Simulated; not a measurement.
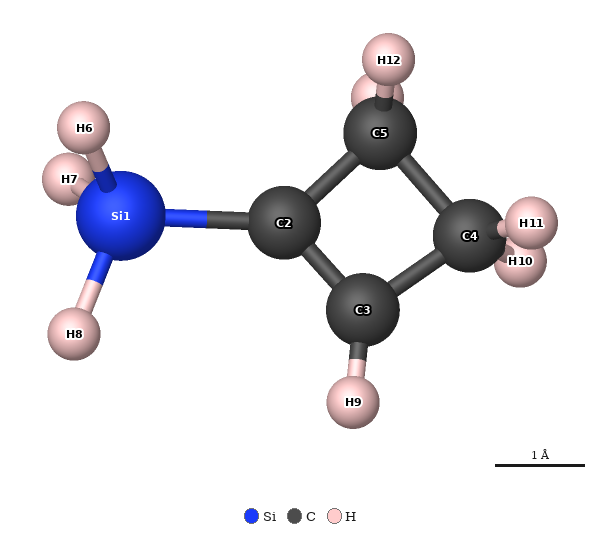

**Figure 1.** The structure as given in the input (ball-and-stick view, seen at a tilt; atoms are numbered from 1 in the order of the input). Bond lengths as drawn: C–C 1.34 to 1.55 Å, C–H 1.09 Å, C–Si 1.85 Å and H–Si 1.49 Å.

# Molecular dynamics, with input and output: C$_{4}$H$_{8}$Si

The run: molecular dynamics of C$_{4}$H$_{8}$Si, SMILES [SiH3]C1=CCC1. Method and program: RKS revPBE/6-31G*.

The geometry comes from this level: PBE0-D4/def2-TZVP. Figures and captions count atoms from 1; the log counts them from 0 in places.

## Input
```yaml
crystal:
  periodic: [false, false, false]
  atoms:
    - {symbol: Si, position_ang: [-1.923600, 0.911113, 0.061055]}
    - {symbol: C, position_ang: [-0.287422, 0.044946, 0.027446]}
    - {symbol: C, position_ang: [0.081306, -1.230417, 0.227754]}
    - {symbol: C, position_ang: [1.547916, -0.992615, 0.002192]}
    - {symbol: C, position_ang: [1.144973, 0.490294, -0.233736]}
    - {symbol: H, position_ang: [-1.926365, 1.991469, 1.085254]}
    - {symbol: H, position_ang: [-2.213060, 1.540574, -1.256577]}
    - {symbol: H, position_ang: [-2.996351, -0.067386, 0.380788]}
    - {symbol: H, position_ang: [-0.482335, -2.126145, 0.469225]}
    - {symbol: H, position_ang: [1.984117, -1.498249, -0.863966]}
    - {symbol: H, position_ang: [2.196279, -1.165448, 0.865855]}
    - {symbol: H, position_ang: [1.553454, 1.200082, 0.490250]}
    - {symbol: H, position_ang: [1.341389, 0.867080, -1.240841]}
basis:
  gaussian: {orbitals: "6-31G*"}
hamiltonian: {xc: {name: revPBE}}
md: {timestep: 0.5 fs, n_steps: 20, ensemble: nvt_langevin, temperature: 1000, initial_velocities: maxwell_boltzmann, friction: 0.01, seed: 473}
```

Run as:
```bash
dft run in.yaml --threads 4 --pin off --events-out ev --progress --plain --max-ram 10444MiB
```

## What the program printed
```
Functional definition: revPBE
  name "revPBE"
  cite "Zhang & Yang, Phys. Rev. Lett. 80, 890 (1998) doi:10.1103/PhysRevLett.80.890"
  cite "Perdew, Burke & Ernzerhof, Phys. Rev. Lett. 77, 3865 (1996) doi:10.1103/PhysRevLett.77.3865"
  parameter kappa = 1.245
  parameter beta = 0.06672455060314922
  exchange = pbe_x(kappa = kappa, mu = beta*pi^2/3)
  correlation = pbe_c(beta = beta)
1218 factors; their error is unknown
mean field evaluation 1: about -12143.3663 eV, gradient 5.4e1 eV
mean field evaluation 2: about -12129.6363 eV, gradient 9.1e1 eV
mean field evaluation 4: about -12151.1187 eV, gradient 3.1e0 eV
mean field evaluation 8: about -12151.1441 eV, gradient 1.3e-1 eV
mean field evaluation 16: about -12151.0250 eV, gradient 6.3e-4 eV
mean field -12151.02498123 eV, -446.5419317997 hartree, gradient 4.3e-5 eV, S^2 0.000000; 0 other end points of the search recorded, 0 dependent functions left out
the calculation of the forces begins
reference -12151.02502196 eV, -446.5419332965 hartree; 23, 23 occupied and 72, 72 virtual orbitals, 1218 factors
md step     0: t =     0.00 fs  T =   923.1 K  F+E_penalty+E_count = -12151.02498123 eV  E_kin = 1.551120 eV  (29 SCF iters)
these checks for a lower state are left out or cut short: starts, cluster_reference, orbital_swaps, neighbouring_geometries, increment
1218 factors; their error is unknown
mean field -12150.96687755 eV, -446.5397965289 hartree, gradient 2.0e-5 eV, S^2 0.000000; 0 other end points of the search recorded, 0 dependent functions left out
[... from here on the field's lines of each further geometry are left out, up to the last ...]
md step     1: t =     0.50 fs  T =   898.5 K  F+E_penalty+E_count = -12150.96687755 eV  E_kin = 1.509791 eV  (30 SCF iters)
md step     2: t =     1.00 fs  T =   808.6 K  F+E_penalty+E_count = -12150.85350251 eV  E_kin = 1.358717 eV  (30 SCF iters)
md step     3: t =     1.50 fs  T =   709.0 K  F+E_penalty+E_count = -12150.72293523 eV  E_kin = 1.191339 eV  (31 SCF iters)
md step     4: t =     2.00 fs  T =   655.3 K  F+E_penalty+E_count = -12150.60299471 eV  E_kin = 1.101217 eV  (30 SCF iters)
md step     5: t =     2.50 fs  T =   593.8 K  F+E_penalty+E_count = -12150.50888025 eV  E_kin = 0.997781 eV  (32 SCF iters)
md step     6: t =     3.00 fs  T =   538.5 K  F+E_penalty+E_count = -12150.44364382 eV  E_kin = 0.904855 eV  (32 SCF iters)
md step     7: t =     3.50 fs  T =   510.5 K  F+E_penalty+E_count = -12150.39789931 eV  E_kin = 0.857818 eV  (32 SCF iters)
md step     8: t =     4.00 fs  T =   448.6 K  F+E_penalty+E_count = -12150.36683826 eV  E_kin = 0.753836 eV  (32 SCF iters)
md step     9: t =     4.50 fs  T =   466.8 K  F+E_penalty+E_count = -12150.34858106 eV  E_kin = 0.784414 eV  (31 SCF iters)
md step    10: t =     5.00 fs  T =   480.8 K  F+E_penalty+E_count = -12150.32941117 eV  E_kin = 0.808002 eV  (31 SCF iters)
md step    11: t =     5.50 fs  T =   442.9 K  F+E_penalty+E_count = -12150.30573509 eV  E_kin = 0.744206 eV  (31 SCF iters)
md step    12: t =     6.00 fs  T =   409.6 K  F+E_penalty+E_count = -12150.28456931 eV  E_kin = 0.688297 eV  (32 SCF iters)
md step    13: t =     6.50 fs  T =   391.6 K  F+E_penalty+E_count = -12150.26510913 eV  E_kin = 0.657995 eV  (32 SCF iters)
md step    14: t =     7.00 fs  T =   377.5 K  F+E_penalty+E_count = -12150.23841221 eV  E_kin = 0.634318 eV  (32 SCF iters)
md step    15: t =     7.50 fs  T =   381.7 K  F+E_penalty+E_count = -12150.20917850 eV  E_kin = 0.641480 eV  (32 SCF iters)
md step    16: t =     8.00 fs  T =   355.5 K  F+E_penalty+E_count = -12150.18446172 eV  E_kin = 0.597406 eV  (32 SCF iters)
md step    17: t =     8.50 fs  T =   326.0 K  F+E_penalty+E_count = -12150.17205757 eV  E_kin = 0.547764 eV  (32 SCF iters)
md step    18: t =     9.00 fs  T =   328.3 K  F+E_penalty+E_count = -12150.18081952 eV  E_kin = 0.551693 eV  (50 SCF iters)
md step    19: t =     9.50 fs  T =   348.6 K  F+E_penalty+E_count = -12150.21259269 eV  E_kin = 0.585720 eV  (32 SCF iters)
the calculation of the forces begins
reference -12150.26733774 eV, -446.5140889149 hartree; 23, 23 occupied and 72, 72 virtual orbitals, 1218 factors
1218 factors; their error is unknown
mean field evaluation 192: about -12150.2673 eV, gradient 2.4e-5 eV
mean field -12150.26729632 eV, -446.5140873928 hartree, gradient 2.4e-5 eV, S^2 0.000000; 1 other end points of the search recorded, 0 dependent functions left out
the calculation of the forces begins
reference -12150.26733774 eV, -446.5140889149 hartree; 23, 23 occupied and 72, 72 virtual orbitals, 1218 factors
md step    20: t =    10.00 fs  T =   400.0 K  F+E_penalty+E_count = -12150.26729632 eV  E_kin = 0.672139 eV  (49 SCF iters)
```

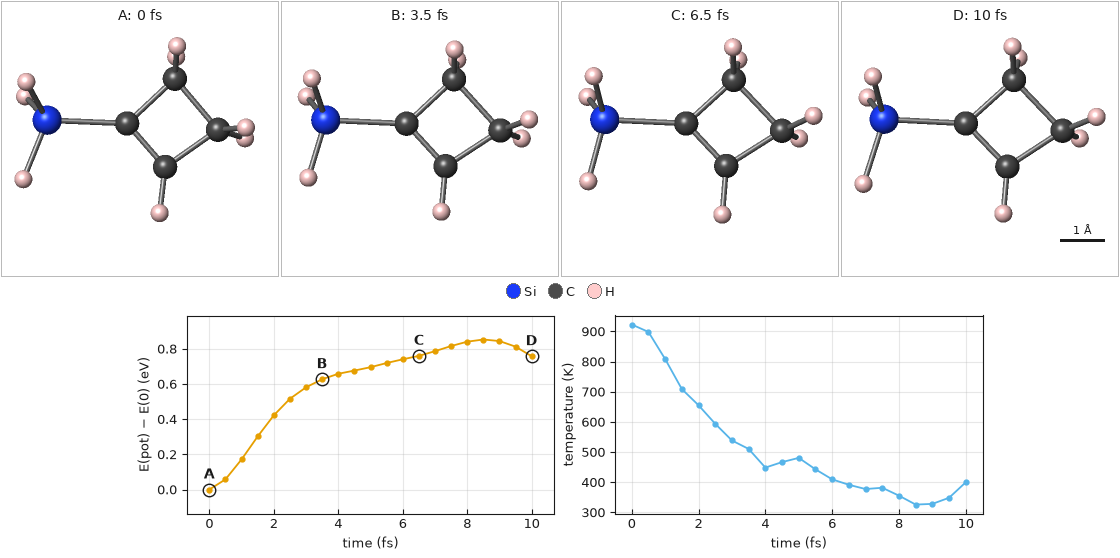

**Figure 2.** Frames of the molecular dynamics (ball-and-stick, seen on its broad side) above the curves, on which the letters mark them. The trajectory kept here has 21 frames over 10 fs. The temperature starts at 923 K, ranges from 326 to 923 K and averages 386 K over the second half. The potential energy ends 0.758 eV above its first value. After an unweighted best fit of the last frame on the first, the root-mean-square displacement is 0.15 Å, and H11 has moved furthest (0.34 Å).

```
Total energy: -12150.26733774 eV, -446.5140889149 hartree
Atom 0 at    -1.992568     0.932560     0.057033 Å, force     0.558575    -1.395423    -0.119499 eV/Å
Atom 1 at    -0.316626     0.050202     0.042325 Å, force     0.592070    -2.230167     0.034028 eV/Å
Atom 2 at     0.138010    -1.258315     0.197440 Å, force    -0.681686     0.167877     0.826699 eV/Å
Atom 3 at     1.641885    -1.042785    -0.028540 Å, force    -2.159537     3.050930     1.056200 eV/Å
Atom 4 at     1.113612     0.492850    -0.135719 Å, force     1.625017     1.477307    -0.743928 eV/Å
Atom 5 at    -1.785529     1.962182     1.147198 Å, force    -0.600420    -0.002486    -0.175952 eV/Å
Atom 6 at    -2.163794     1.517009    -1.323147 Å, force    -0.225137     0.224555     0.245530 eV/Å
Atom 7 at    -3.048522    -0.220298     0.255493 Å, force     0.495675     1.091482     0.096823 eV/Å
Atom 8 at    -0.396740    -2.199272     0.411146 Å, force    -0.063431     0.041583    -0.070352 eV/Å
Atom 9 at     1.903893    -1.393365    -0.974876 Å, force     0.841879    -0.802929    -2.094746 eV/Å
Atom 10 at     2.509174    -1.068855     0.623392 Å, force    -0.063442    -0.816362     0.971117 eV/Å
Atom 11 at     1.424969     1.224712     0.718442 Å, force     0.075973    -0.974901    -1.368728 eV/Å
Atom 12 at     1.396194     0.889476    -1.184109 Å, force    -0.395537     0.168535     1.342806 eV/Å
Dipole moment:     0.064354     0.018385    -0.006533 e Å
```

## Trajectory as extended XYZ (Å, eV, eV/Å), 8 of the 21 frames kept, from step=0 to step=20
```
13
Properties=species:S:1:pos:R:3:forces:R:3 step=0 time_fs=0.0 energy=-12151.02498 temperature=923.1
Si   -1.9236    0.9111    0.0611   -0.0744   0.0650  -0.0034
C    -0.2874    0.0449    0.0274   -0.4586   0.7463  -0.0873
C     0.0813   -1.2304    0.2278    0.0573  -0.8320   0.1530
C     1.5479   -0.9926    0.0022    0.2098  -0.1743   0.0079
C     1.1450    0.4903   -0.2337    0.1114   0.2022  -0.0527
H    -1.9264    1.9915    1.0853   -0.0457   0.2230   0.1911
H    -2.2131    1.5406   -1.2566   -0.0989   0.1395  -0.2431
H    -2.9964   -0.0674    0.3808   -0.2336  -0.1618   0.0598
H    -0.4823   -2.1261    0.4692   -0.2040  -0.3719   0.0966
H     1.9841   -1.4982   -0.8640    0.1983  -0.2025  -0.3150
H     2.1963   -1.1654    0.8659    0.2752  -0.0820   0.3118
H     1.5535    1.2001    0.4903    0.1699   0.2844   0.2538
H     1.3414    0.8671   -1.2408    0.0932   0.1640  -0.3724
13
Properties=species:S:1:pos:R:3:forces:R:3 step=3 time_fs=1.5 energy=-12150.72293 temperature=709.0
Si   -1.9365    0.9147    0.0636    1.2587   0.7584  -1.1385
C    -0.2932    0.0425    0.0264   -0.3882   0.7408  -0.1130
C     0.0908   -1.2263    0.2192    0.7506  -0.1883   0.2199
C     1.5681   -1.0079    0.0065   -0.3222   0.2851  -1.9000
C     1.1364    0.4929   -0.2159   -0.4956  -1.4097  -1.3490
H    -1.8654    1.9875    1.0696   -0.2039   0.4354   0.3837
H    -2.1969    1.5262   -1.3065   -0.0645  -0.0102   0.3112
H    -2.9254   -0.0645    0.3354   -1.3595  -1.0228   0.4406
H    -0.4474   -2.1000    0.4490   -0.9348  -1.5170   0.3768
H     1.9469   -1.4913   -0.9639   -0.0202   0.3542   1.2268
H     2.2450   -1.1047    0.8399    0.5761  -0.5749   0.5589
H     1.5009    1.1583    0.4947    1.0133   1.6823   1.5496
H     1.3330    0.8395   -1.2246    0.1901   0.4666  -0.5671
13
Properties=species:S:1:pos:R:3:forces:R:3 step=6 time_fs=3.0 energy=-12150.44364 temperature=538.5
Si   -1.9490    0.9192    0.0660    1.9292   1.0208  -1.7765
C    -0.2983    0.0425    0.0268   -0.3190   0.5489  -0.1376
C     0.0989   -1.2236    0.2125    0.7221  -0.7010   0.5243
C     1.5887   -1.0234    0.0059   -0.4374   0.8611  -2.3125
C     1.1278    0.4935   -0.2018   -0.2902  -1.5590  -1.3186
H    -1.8068    1.9858    1.0634   -0.3492   0.5066   0.4575
H    -2.1840    1.5211   -1.3450   -0.0655  -0.1180   0.7352
H    -2.8862   -0.0887    0.3045   -1.7980  -1.3309   0.5936
H    -0.4316   -2.1129    0.4392   -0.8152  -1.2488   0.2885
H     1.9233   -1.4721   -1.0379    0.0054   0.4973   2.0713
H     2.3161   -1.0512    0.8241    0.1467  -0.8500   0.0696
H     1.4720    1.1490    0.5310    1.0460   1.6635   1.4089
H     1.3353    0.8170   -1.2123    0.2253   0.7093  -0.6037
13
Properties=species:S:1:pos:R:3:forces:R:3 step=9 time_fs=4.5 energy=-12150.34858 temperature=466.8
Si   -1.9607    0.9232    0.0663    1.8457   0.6622  -1.8774
C    -0.3026    0.0448    0.0270   -0.2778   0.1438  -0.1479
C     0.1076   -1.2225    0.2074    0.2038  -1.6944   0.9165
C     1.6076   -1.0332    0.0024   -0.2928   1.3599  -1.8833
C     1.1191    0.4910   -0.1909    0.5184  -0.4547  -0.1791
H    -1.7635    1.9862    1.0709   -0.4865   0.3959   0.3524
H    -2.1698    1.5166   -1.3739   -0.0959  -0.1630   1.0096
H    -2.8808   -0.1358    0.2800   -1.4576  -0.8732   0.5298
H    -0.4269   -2.1482    0.4387   -0.2576  -0.2074   0.0202
H     1.9049   -1.4516   -1.0720    0.1511   0.4406   2.2544
H     2.3903   -1.0145    0.8127   -0.5779  -1.0092  -0.5798
H     1.4548    1.1669    0.5919    0.5382   0.5583   0.1004
H     1.3495    0.8106   -1.1993    0.1888   0.8412  -0.5159
13
Properties=species:S:1:pos:R:3:forces:R:3 step=11 time_fs=5.5 energy=-12150.30573 temperature=442.9
Si   -1.9686    0.9254    0.0650    1.6378   0.3073  -1.6594
C    -0.3044    0.0472    0.0275   -0.2142  -0.2434  -0.1221
C     0.1153   -1.2236    0.2040   -0.2526  -2.2063   1.1272
C     1.6200   -1.0390   -0.0022   -0.3430   1.7527  -1.3175
C     1.1157    0.4891   -0.1847    1.0614   0.4330   0.6952
H    -1.7468    1.9905    1.0839   -0.5729   0.2062   0.1698
H    -2.1622    1.5165   -1.3813   -0.1270  -0.1565   1.0613
H    -2.8945   -0.1688    0.2677   -1.0410  -0.3708   0.4407
H    -0.4272   -2.1777    0.4354    0.1345   0.5267  -0.1541
H     1.8911   -1.4348   -1.0672    0.3438   0.2530   1.8642
H     2.4349   -1.0062    0.7968   -0.9374  -1.0465  -0.7924
H     1.4507    1.1920    0.6412    0.1614  -0.3269  -0.9382
H     1.3588    0.8134   -1.1926    0.1490   0.8714  -0.3746
13
Properties=species:S:1:pos:R:3:forces:R:3 step=14 time_fs=7.0 energy=-12150.23841 temperature=377.5
Si   -1.9781    0.9289    0.0625    1.2203  -0.2818  -1.1053
C    -0.3076    0.0501    0.0314    0.0093  -0.9308  -0.0936
C     0.1254   -1.2311    0.1998   -0.8081  -2.2120   1.2744
C     1.6335   -1.0454   -0.0118   -0.8508   2.4558  -0.0584
C     1.1138    0.4877   -0.1730    1.5114   1.2910   0.9003
H    -1.7444    1.9903    1.1158   -0.6480  -0.0432  -0.1188
H    -2.1633    1.5167   -1.3731   -0.1522  -0.0791   0.9486
H    -2.9360   -0.2054    0.2591   -0.3934   0.3468   0.2995
H    -0.4305   -2.2107    0.4301    0.4941   1.1357  -0.2978
H     1.8742   -1.4073   -1.0273    0.7309  -0.2773   0.3205
H     2.4797   -1.0101    0.7468   -1.0059  -1.0312  -0.5335
H     1.4435    1.2239    0.6994   -0.0829  -1.0825  -1.7820
H     1.3736    0.8305   -1.1928   -0.0248   0.7085   0.2460
13
Properties=species:S:1:pos:R:3:forces:R:3 step=17 time_fs=8.5 energy=-12150.17206 temperature=326.0
Si   -1.9861    0.9312    0.0589    0.8021  -0.9232  -0.5280
C    -0.3120    0.0509    0.0368    0.2648  -1.6453  -0.0466
C     0.1336   -1.2431    0.1983   -0.9885  -1.4031   1.1850
C     1.6402   -1.0460   -0.0218   -1.5711   3.1056   1.4444
C     1.1122    0.4888   -0.1560    1.6940   1.6666   0.1880
H    -1.7579    1.9789    1.1382   -0.6541  -0.1038  -0.2350
H    -2.1639    1.5186   -1.3495   -0.1891   0.0562   0.6353
H    -2.9953   -0.2267    0.2565    0.1808   0.8961   0.1688
H    -0.4175   -2.2174    0.4256    0.4245   0.9787  -0.2748
H     1.8755   -1.3868   -0.9838    1.0516  -0.8727  -1.7381
H     2.5043   -1.0324    0.6845   -0.7207  -0.9309   0.0861
H     1.4279    1.2346    0.7279   -0.0515  -1.2534  -1.9059
H     1.3841    0.8553   -1.1982   -0.2429   0.4291   1.0209
13
Properties=species:S:1:pos:R:3:forces:R:3 step=20 time_fs=10.0 energy=-12150.26730 temperature=400.0
Si   -1.9926    0.9326    0.0570    0.5586  -1.3954  -0.1195
C    -0.3166    0.0502    0.0423    0.5921  -2.2302   0.0340
C     0.1380   -1.2583    0.1974   -0.6817   0.1679   0.8267
C     1.6419   -1.0428   -0.0285   -2.1595   3.0509   1.0562
C     1.1136    0.4929   -0.1357    1.6250   1.4773  -0.7439
H    -1.7855    1.9622    1.1472   -0.6004  -0.0025  -0.1760
H    -2.1638    1.5170   -1.3231   -0.2251   0.2246   0.2455
H    -3.0485   -0.2203    0.2555    0.4957   1.0915   0.0968
H    -0.3967   -2.1993    0.4111   -0.0634   0.0416  -0.0704
H     1.9039   -1.3934   -0.9749    0.8419  -0.8029  -2.0947
H     2.5092   -1.0689    0.6234   -0.0634  -0.8164   0.9711
H     1.4250    1.2247    0.7184    0.0760  -0.9749  -1.3687
H     1.3962    0.8895   -1.1841   -0.3955   0.1685   1.3428
```

## Key numbers

```json
{"quantity": "outcome", "value": "finished"}
{"quantity": "mean temperature over the second half", "value": "386 K"}
{"quantity": "trajectory", "value": "20 steps, 10 fs"}
{"quantity": "ensemble", "value": "nvt_langevin"}
{"quantity": "temperature in the input", "value": "1000 K"}
{"quantity": "time step", "value": "0.5 fs"}
{"quantity": "potential energy (last step)", "value": "−12150.2673 eV"}
{"quantity": "SCF solution under orbital rotations (last step)", "value": "stable"}
{"quantity": "largest force (length of the vector) (last step)", "value": "3.884 eV/Å"}
{"quantity": "dipole moment (last step)", "value": "0.32 D"}
{"quantity": "hardware", "value": "4 threads of Intel Xeon @ 2.50GHz, 15 GiB of memory available, shared host"}
{"quantity": "wall time", "value": "24 s (CPU time 88 s)"}
{"quantity": "peak memory", "value": "0.16 GiB"}
```

## Notes

So short a trajectory is not equilibrated. The logged temperature at the start can lie below the typed one, since it is counted over all degrees of freedom. The temperature stays far from the 1000 K of the thermostat over the second half: the run isn't equilibrated.
